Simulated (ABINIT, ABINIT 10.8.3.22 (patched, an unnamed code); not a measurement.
# Li2O (Fm-3m): changed settings of a GW run in ABINIT

A base run on Li2O (Fm-3m), then changed inputs.

Program: ABINIT 10.8.3.22 (patched build). Level of theory: LDA and many-body steps on it, plane waves. Results are calculated unless marked as measured.

## Step 1: Starting point

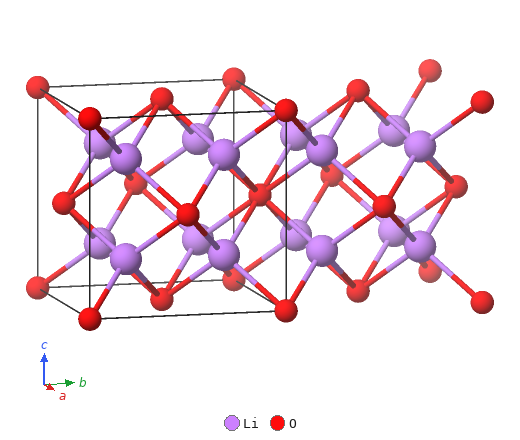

The cell as given, slightly off an axis (lithium purple, oxygen red). 1×2×1 cells are drawn. This picture shows the conventional cell, with its axes. Some periodic images of atoms are drawn too.

The cell and positions come from the Crystallography Open Database and are kept as given unless a step says otherwise.

## Step 2: Screening, 4×4×4 mesh, 35 bands, screening to 141.5 eV

This step: ABINIT 10.8.3.22 (patched build); RPA screening on LDA, plane waves, norm-conserving pseudopotentials.

The RPA dielectric matrix is built and inverted for each q.

Input file run.abi:

```
acell 3*1.0 Angstrom
rprim 
  -0.000000000000 2.305000000000 2.305000000000
  2.305000000000 0.000000000000 2.305000000000
  2.305000000000 2.305000000000 -0.000000000000
ntypat 2
znucl 3 8
natom 3
typat 1 1 2
xred 
  0.250000000000 0.250000000000 0.250000000000
  0.750000000000 0.750000000000 0.750000000000
  0.000000000000 0.000000000000 0.000000000000
pp_dirpath "pseudos"
pseudos "Li.upf, O.upf"
ecut 36
ngkpt 4 4 4
nshiftk 1
shiftk 0 0 0
kptopt 1
chksymbreak 0
istwfk *1
occopt 1
irdwfk 1
optdriver 3
nband 35
ecuteps 5.2
inclvkb 2
awtr 1
symchi 1
indata_prefix "in"
outdata_prefix "out"
tmpdata_prefix "tmp"
```

On the command line:

```console
abinit run.abi > log
```

The log of the run:

```text
.Version 10.8.3.22 of ABINIT. v10.8.2 released Aug 2026.

 Symmetries : space group Fm -3 m (#225); Bravais cF (face-center cubic)
[... echo of the input left out ...]
== DATASET  1 ==================================================================
-   mpi_nproc: 1, omp_nthreads: -1 (-1 if OMP is not activated)

--- !DatasetInfo
iteration_state: {dtset: 1, }
dimensions: {natom: 3, nkpt: 8, mband: 35, nsppol: 1, nspinor: 1, nspden: 1, mpw: 1724, }
cutoff_energies: {ecut:  36.0, pawecutdg:  -1.0, }
electrons: {nelect:   1.20000000E+01, charge:   0.00000000E+00, occopt:   1.00000000E+00, tsmear:   1.00000000E-02, }

 SCREENING: Calculation of the susceptibility and dielectric matrices

 Based on a program developped by R.W. Godby, V. Olevano, G. Onida, and L. Reining.
 Incorporated in ABINIT by V. Olevano, G.-M. Rignanese, and M. Torrent.
.Using double precision arithmetic ; gwpc =  8

[... cell and pseudopotentials left out ...]
--------------------------------------------------------------------------------

 ==== K-mesh for the wavefunctions ====
 Number of points in the irreducible wedge :     8
[... list of points left out ...]
 Together with 48 symmetry operations and time-reversal symmetry
 yields    64 points in the full Brillouin Zone.

 ==== Q-mesh for the screening function ====
 Number of points in the irreducible wedge :     8
[... list of points left out ...]
 Together with 48 symmetry operations and time-reversal symmetry
 yields    64 points in the full Brillouin Zone.

 setmesh: FFT mesh size selected  =    24x   24x   24
          total number of points  =        13824

 vcoul_init : cutoff-mode = AUXILIARY_FUNCTION
 q-points for optical limit:   1
     1)      0.000010    0.000020    0.000030

- screening: taking advantage of time-reversal symmetry
- Maximum band index for partially occupied states nbvw = 6
- Remaining bands to be divided among processors   nbcw = 29
- Number of bands treated by each node ~29

 Number of electrons calculated from density =   12.0000; Expected =   12.0000
 average of density, n =  0.072601
 r_s =    1.4870
 omega_plasma =   25.9912 [eV]

 calculating chi0 at frequencies [eV] :
  1    0.000000E+00    0.000000E+00
  2    0.000000E+00    2.599121E+01

--------------------------------------------------------------------------------
  q-point number  1        q = ( 0.000000, 0.000000, 0.000000) [r.l.u.]
--------------------------------------------------------------------------------
[... chi0 elements left out ...]
 For q-point:  0.000010 0.000020 0.000030
  dielectric constant =   2.8325
  dielectric constant without local fields =   3.0831

  Average fulfillment of the sum rule on Im[epsilon] for q-point    1 :     48.61  [%]
[... wings left out ...]
  q-point number  2        q = ( 0.250000, 0.000000, 0.000000) [r.l.u.]
--------------------------------------------------------------------------------
[... chi0 elements left out ...]
  Average fulfillment of the sum rule on Im[epsilon] for q-point    2 :     68.05  [%]

 [... 6 further q-points ...]
```

Elapsed: 8 s, on 1 MPI rank of Arm Neoverse V1, shared host; peak memory 0.13 GiB.

This step gave:

```yaml
eps_infinity_with_local_fields_on_this_mesh_along_the_program_s_q_direction: 2.833
the_same_without_local_fields: 3.083
plasma_frequency: 25.99 eV
plane_waves_in_the_screening_matrix: 89
```

Local fields lower ε∞ by 8 %. On a Γ-centred mesh this coarse the value itself is usually too large, while a short band sum pulls it down.

## Step 3: Base

The self-energy is evaluated for the states that the input lists, and the levels follow from it, in one-shot runs by the linearised quasiparticle equation.

This step: G0W0 on LDA, plane waves, norm-conserving pseudopotentials.

Edit run.abi of step 2 so:

```diff
@@ -24,8 +24,17 @@
 irdwfk 1
-optdriver 3
+optdriver 4
 nband 35
+gwcalctyp 0
+ecutsigx 36
+symsigma 1
+nkptgw 2
+kptgw 
+  0.0000000000 0.0000000000 0.0000000000
+  0.5000000000 0.5000000000 0.0000000000
+bdgw 
+  4 10
+  5 9
 ecuteps 5.2
-inclvkb 2
-awtr 1
-symchi 1
+irdscr 1
+ppmodel 1
 indata_prefix "in"
```

On the command line:

```console
abinit run.abi > log
```

The log of the run:

```text
.Version 10.8.3.22 of ABINIT. v10.8.2 released Aug 2026.

 Symmetries : space group Fm -3 m (#225); Bravais cF (face-center cubic)
[... echo of the input left out ...]
== DATASET  1 ==================================================================
-   mpi_nproc: 1, omp_nthreads: -1 (-1 if OMP is not activated)

--- !DatasetInfo
iteration_state: {dtset: 1, }
dimensions: {natom: 3, nkpt: 8, mband: 35, nsppol: 1, nspinor: 1, nspden: 1, mpw: 1724, }
cutoff_energies: {ecut:  36.0, pawecutdg:  -1.0, }
electrons: {nelect:   1.20000000E+01, charge:   0.00000000E+00, occopt:   1.00000000E+00, tsmear:   1.00000000E-02, }

 SIGMA: Calculation of the GW corrections

 Based on a program developped by R.W. Godby, V. Olevano, G. Onida, and L. Reining.
 Incorporated in ABINIT by V. Olevano, G.-M. Rignanese, and M. Torrent.
.Using double precision arithmetic ; gwpc =  8

[... cell and pseudopotentials left out ...]
--------------------------------------------------------------------------------

 ==== K-mesh for the wavefunctions ====
 Number of points in the irreducible wedge :     8
[... list of points left out ...]
 Together with 48 symmetry operations and time-reversal symmetry
 yields    64 points in the full Brillouin Zone.

 ==== Q-mesh for screening function ====
 Number of points in the irreducible wedge :     8
[... list of points left out ...]
 Together with 48 symmetry operations and time-reversal symmetry
 yields    64 points in the full Brillouin Zone.

 vcoul_init : cutoff-mode = AUXILIARY_FUNCTION
 q-points for optical limit:   1
     1)      0.000010    0.000020    0.000030
 setmesh: FFT mesh size selected  =    36x   36x   36
          total number of points  =        46656

 Number of electrons calculated from density =   12.0000; Expected =   12.0000
 average of density, n =  0.072601
 r_s =    1.4870
 omega_plasma =   25.9912 [eV]

 === KS Band Gaps ===
  >>>> For spin  1
   Minimum direct gap =   5.3066 [eV], located at k-point      :   0.0000  0.0000  0.0000
   Fundamental gap    =   4.8404 [eV], Top of valence bands at :   0.0000  0.0000  0.0000
                                       Bottom of conduction at :   0.5000  0.5000  0.0000
 SIGMA fundamental parameters:
 PLASMON POLE MODEL  1
 number of plane-waves for SigmaX                 1687
 number of plane-waves for SigmaC and W             89
 number of plane-waves for wavefunctions          1687
 number of bands                                    35
 number of independent spin polarizations            1
 number of spinorial components                      1
 number of k-points in IBZ                           8
 number of q-points in IBZ                           8
 number of symmetry operations                      48
 number of k-points in BZ                           64
 number of q-points in BZ                           64
 number of frequencies for dSigma/dE                 9
 frequency step for dSigma/dE [eV]                0.25
 number of omega for Sigma on real axis              0
 max omega for Sigma on real axis  [eV]           0.00
 zcut for avoiding poles [eV]                     0.10

 EPSILON^-1 parameters (SCR file):
 dimension of the eps^-1 matrix on file             89
 dimension of the eps^-1 matrix used                89
 number of plane-waves for wavefunctions          1687
 number of bands                                    35
 number of q-points in IBZ                           8
 number of frequencies                               2
 number of real frequencies                          1
 number of imag frequencies                          1

 matrix elements of self-energy operator (all in [eV])

 Perturbative Calculation

--- !SelfEnergy_ee
iteration_state: {dtset: 1, }
kpoint     : [   0.000,    0.000,    0.000, ]
spin       : 1
KS_gap     :    5.307
QP_gap     :    7.714
Delta_QP_KS:    2.408
data: !SigmaeeData |
     Band     E0 <VxcDFT>   SigX SigC(E0)      Z dSigC/dE  Sig(E)    E-E0       E
        4   0.575 -19.074 -24.686   4.251   0.790  -0.265 -20.149  -1.076  -0.500
        5   0.575 -19.074 -24.686   4.251   0.790  -0.265 -20.149  -1.076  -0.500
        6   0.575 -19.074 -24.686   4.251   0.790  -0.265 -20.149  -1.076  -0.500
        7   5.882 -10.964  -6.079  -3.312   0.847  -0.180  -9.632   1.332   7.214
        8  12.234  -9.780  -3.533  -3.784   0.858  -0.166  -7.667   2.113  14.347
        9  12.234  -9.780  -3.533  -3.784   0.858  -0.166  -7.667   2.113  14.347
[...]
--- !SelfEnergy_ee
iteration_state: {dtset: 1, }
kpoint     : [   0.500,    0.500,    0.000, ]
spin       : 1
KS_gap     :    6.272
QP_gap     :    8.888
Delta_QP_KS:    2.615
data: !SigmaeeData |
     Band     E0 <VxcDFT>   SigX SigC(E0)      Z dSigC/dE  Sig(E)    E-E0       E
[...]
7   5.416  -8.711  -3.876  -3.274   0.859  -0.164  -7.369   1.342   6.758
        8  13.891 -12.976  -5.959  -4.215   0.813  -0.230 -10.698   2.278  16.169
        9  13.891 -12.976  -5.959  -4.215   0.813  -0.230 -10.698   2.278  16.169

== END DATASET(S) ==============================================================
================================================================================

 -outvars: echo values of variables after computation  --------
           etotal      0.0000000000E+00
            nband          35
             nkpt           8
          spgroup         225
 [... the other variables as echoed above ...]

 Calculation completed.
```

The job ended after 4.2 s (1 MPI rank; peak memory 0.14 GiB).

Numbers from this step:

```yaml
g0w0_gap_on_the_points_computed: 7.258 eV
starting_gap_on_the_mesh: 4.840 eV
k_of_the_valence_top: 0, 0, 0
k_of_the_conduction_bottom: 0.5, 0.5, 0
z_at_the_valence_top: 0.79
z_at_the_conduction_bottom: 0.859
least_direct_g0w0_gap_on_the_computed_points: 7.714 eV
```

The gap on the mesh goes from 4.84 eV to 7.26 eV, a correction of +2.42 eV.

## Step 4: More bands than the file holds

Edit run.abi of step 3 so:

```diff
@@ -25,3 +25,3 @@
 optdriver 4
-nband 35
+nband 237
 gwcalctyp 0
```

On the command line:

```console
abinit run.abi > log
```

The log of the run:

```text
.Version 10.8.3.22 of ABINIT. v10.8.2 released Aug 2026.

 Symmetries : space group Fm -3 m (#225); Bravais cF (face-center cubic)
================================================================================
 Values of the parameters that define the memory need of the present run
     intxc =       0    ionmov =       0      iscf =       7    lmnmax =       5
     lnmax =       5     mgfft =      36  mpssoang =       3    mqgrid =    3001
     natom =       3  nloc_mem =       1    nspden =       1   nspinor =       1
    nsppol =       1      nsym =      48    n1xccc =    2501    ntypat =       2
    occopt =       1   xclevel =       1
-    mband =         237        mffmem =           1         mkmem =           8
       mpw =        1724          nfft =       46656          nkpt =           8
================================================================================
  Rough estimation (10% accuracy) of disk space for files :
================================================================================

--------------------------------------------------------------------------------
------------- Echo of variables that govern the present computation ------------
--------------------------------------------------------------------------------
 -outvars: echo values of preprocessed input variables --------
            acell      1.8897261259E+00  1.8897261259E+00  1.8897261259E+00 Bohr

             bdgw           4      10       5       9
      chksymbreak           0
             ecut      3.60000000E+01 Hartree
          ecuteps      5.20000000E+00 Hartree
         ecutsigx      3.60000000E+01 Hartree
          ecutwfn      3.60000000E+01 Hartree
-          fftalg         112
           irdscr           1
           irdwfk           1

[...]
cutoff_energies: {ecut:  36.0, pawecutdg:  -1.0, }
electrons: {nelect:   1.20000000E+01, charge:   0.00000000E+00, occopt:   1.00000000E+00, tsmear:   1.00000000E-02, }

 SIGMA: Calculation of the GW corrections

 Based on a program developped by R.W. Godby, V. Olevano, G. Onida, and L. Reining.
 Incorporated in ABINIT by V. Olevano, G.-M. Rignanese, and M. Torrent.
.Using double precision arithmetic ; gwpc =  8

 Real(R)+Recip(G) space primitive vectors, cartesian coordinates (Bohr,Bohr^-1):
 R(1)=  0.0000000  4.3558187  4.3558187  G(1)= -0.1147890  0.1147890  0.1147890
 R(2)=  4.3558187  0.0000000  4.3558187  G(2)=  0.1147890 -0.1147890  0.1147890
 R(3)=  4.3558187  4.3558187  0.0000000  G(3)=  0.1147890  0.1147890 -0.1147890
 Unit cell volume ucvol=  1.6528726E+02 bohr^3
 Angles (23,13,12)=  6.00000000E+01  6.00000000E+01  6.00000000E+01 degrees

--- Pseudopotential description ------------------------------------------------
- Li Generated using ONCVPSP code by D. R. Hamann
-  3.00000   3.00000  180309                  znucl, zion, pspdat
12 -1012 1 -1 1944                            pspcod,pspxc,lmax,lloc,mmax
     nproj     2     2     0
  pspatm : epsatm=    2.61415252
         --- l  ekb(1:nproj) -->
[...]
pspatm: atomic psp has been read  and splines computed

- O Generated using ONCVPSP code by D. R. Hamann
-  8.00000   6.00000  201201                  znucl, zion, pspdat
12 -1012 2 -1 926                             pspcod,pspxc,lmax,lloc,mmax
     nproj     2     2     1
  pspatm : epsatm=    6.27558587
         --- l  ekb(1:nproj) -->
             0    6.026028    0.816167
             1   -4.798959   -1.172522
             2   -1.033686
 pspatm: atomic psp has been read  and splines computed

   1.38046691E+02                                ecore*ucvol(ha*bohr**3)
--------------------------------------------------------------------------------

--- !ERROR
message: |
    Number of bands stored WFK file is less than required.
    WFK mband: 85, self-energy nband: 237

--- from the log ---
Number of bands stored WFK file is less than required.
    WFK mband: 85, self-energy nband: 237
```

Elapsed: 1.2 s, on 1 MPI rank; peak memory 0.05 GiB.

The run stopped with an error after 1.2 s.

The program's words: Number of bands stored WFK file is less than required. WFK mband: 85, self-energy nband: 237

The fault put into this input: more bands than the file holds.

## Step 5: The runs together

Times are wall times on 1 MPI rank of Arm Neoverse V1, shared host, good to a factor of about two. A run's time includes the screening step that it read.

```tsv
run	mesh	bands	screening cutoff (eV)	DFT gap (eV)	gap on the mesh (eV)	direct (eV)	ε∞ used	time
base	4×4×4	35	141.5	4.840	7.258	7.714	2.83	12 s
```

## Step 6: Summary of results

* base: 7.258 eV
* known limits: not at the basis limit; coarse k mesh

In words: Bands and cutoff are finite, so the gap is not at the basis limit. The miss can reach some tenths of an eV and take either sign; the mesh is an error of its own. In the G0W0 run levels were corrected at 2 k points alone, so a gap called «on the mesh» is the least over those, and an edge elsewhere would be missed. The 4×4×4 mesh is coarse for this cell, which bears on the long-range parts of exchange and screening.

[Paths, hosts, dates, memory and timing lines, banners, echoed tables and standing remarks are left out of the program output.]

[Logs are printed without paths, hosts, clocks, repeated set-up lines and the standing remarks that a program may print on its own settings, such as how far it seeks lower states.]

[Runs of the session that timed out or met a known fault of the program may be left out.]

[Hosts, paths, dates, database ids (printed as entryN), source tags and the programs' standing remarks are cut or masked in the printed files.]

[G0W0 gaps are taken among the corrected bands and points alone; a level outside them can change the order at an edge.]

[Where the unnamed code stands beside ABINIT at settings called matched, ABINIT's density can come from a denser mesh and the files from another edition; pairs whose starting gaps differed by over 0.03 eV were left out, so agreement reads better than it is.]
